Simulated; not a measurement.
Ga8As8CO (slab)

Input

```
crystal:
  lattice:
    - [8.0267120225, 0.0, 0.0]
    - [-4.0133560112, 6.9513365203, 0.0]
    - [0.0, 0.0, 22.6907101036]
  atoms:
    - { symbol: As, position: [0.0, 0.0, 0.1762835972] }
    - { symbol: As, position: [0.0, 0.5, 0.1762835972] }
    - { symbol: As, position: [0.5, 0.0, 0.1762835972] }
    - { symbol: As, position: [0.5, 0.5, 0.1762835972] }
    - { symbol: Ga, position: [0.1666666667, 0.3333333333, 0.2123874856] }
    - { symbol: Ga, position: [0.1666666667, 0.8333333333, 0.2123874856] }
    - { symbol: Ga, position: [0.6666666667, 0.3333333333, 0.2123874856] }
    - { symbol: Ga, position: [0.6666666667, 0.8333333333, 0.2123874856] }
    - { symbol: As, position: [0.1666666667, 0.3333333333, 0.3295356572] }
    - { symbol: As, position: [0.1666666667, 0.8333333333, 0.3295356572] }
    - { symbol: As, position: [0.6666666667, 0.3333333333, 0.3295356572] }
    - { symbol: As, position: [0.6666666667, 0.8333333333, 0.3295356572] }
    - { symbol: Ga, position: [0.3333333333, 0.1666666667, 0.3587684152] }
    - { symbol: Ga, position: [0.3333333333, 0.6666666667, 0.3587684152] }
    - { symbol: Ga, position: [0.8333333333, 0.1666666667, 0.3587684152] }
    - { symbol: Ga, position: [0.8333333333, 0.6666666667, 0.3587684152] }
    - { symbol: O, position: [0.4166666667, 0.5, 0.4865740232] }
    - { symbol: C, position: [0.4166666667, 0.5, 0.5372555574] }
basis:
  ecutwfc: 420
kpoints:
  mp_grid: { grid: [6, 6, 1] }
hamiltonian:
  xc: pbe
  dispersion: d3bj
scf:
  occupations: { method: gaussian, width: 0.05 }
output:
  forces: true
  eigenvalues: true
  write_density: true
  write_potential: true
  elf: true
  volumetric_format: npy
efield:
  axis: 3
  dipole_correction: true
  ramp_width: 0.04
```

Command:

```sh
dft run input.yaml --threads 4 --pin off --max-ram 12288MiB --backend cpu --events-out ev --progress --plain --runs-dir out
```

Not relaxed (largest force 1.5 eV/Å).

Method: DFT PBE+D3(BJ), scalar-relativistic, plane waves, PAW.

What can the converged valence pseudo-density and electron localisation function tell about the bonding?

Answer. C–O (1.15 Å): the density is about 4 e/Å³ at the midpoint; the ELF peaks at about 0.85 between the atoms (inside overlapping PAW spheres, so only a guide); a multiple bond.

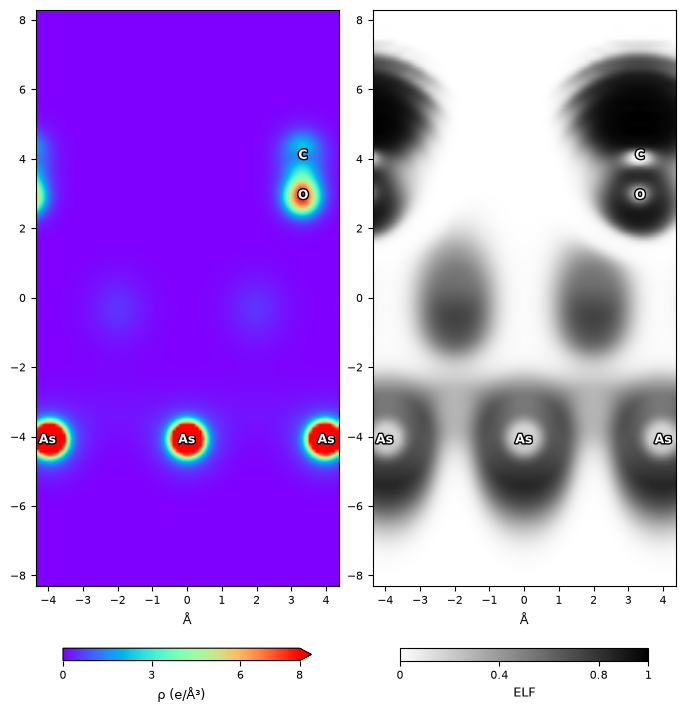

Computed valence pseudo-density and electron localisation function on the (010) plane of the calculation cell, a cut from vacuum to vacuum, in this order. 

Time and hardware: the PBE+D3(BJ) single point behind this (18 atoms in its input) took 2 min of wall time on 4 threads of Arm Neoverse V2. The host was shared with other jobs. The program was a development build.
